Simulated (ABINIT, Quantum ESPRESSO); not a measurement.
# Pt: phonons from ABINIT and Quantum ESPRESSO

Pt, cubic, space group Fm3̄m (No. 225). All runs use PBE. The cells differ a little: a = 3.970 Å (ABINIT) and a = 3.967 Å (Quantum ESPRESSO).

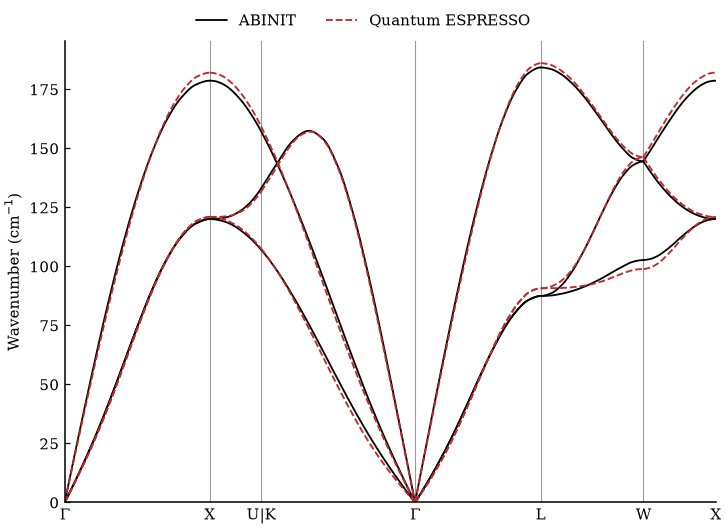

| branch at L | ABINIT (cm⁻¹) | Quantum ESPRESSO (cm⁻¹) |
| --- | --- | --- |
| 1 | 87.5 | 90.7 |
| 2 | 87.5 | 90.7 |
| 3 | 184 | 186 |

The largest difference at the labelled points that lie on all the meshes is 3.8 cm⁻¹, at W between ABINIT and Quantum ESPRESSO: 2.0 % of the highest frequency. Besides the program, at least the smearing, the cutoffs and the k-point meshes differ between the runs.

Values given without a source come from calculations.

Measured cost of this study's runs, whether or not they are used above (PBE, Pt, 1 atom), on shared hosts:

| program | run | k-mesh | cutoff | q-mesh | hardware | wall time |
| --- | --- | --- | --- | --- | --- | --- |
| Quantum ESPRESSO's ph.x | phonons by linear response | 16×16×16 | 84 Ry | 4×4×4 | 8 MPI ranks of Arm Neoverse V2 | 33 min |
| Quantum ESPRESSO's matdyn.x | phonon dispersion | 16×16×16 | 84 Ry | 4×4×4 | 1 thread of Arm Neoverse V2 | 0.47 s |

Each time is that of one step. Some steps read the files of earlier runs, which need not all be listed here.

[This study's Quantum ESPRESSO runs used version 7.5.]
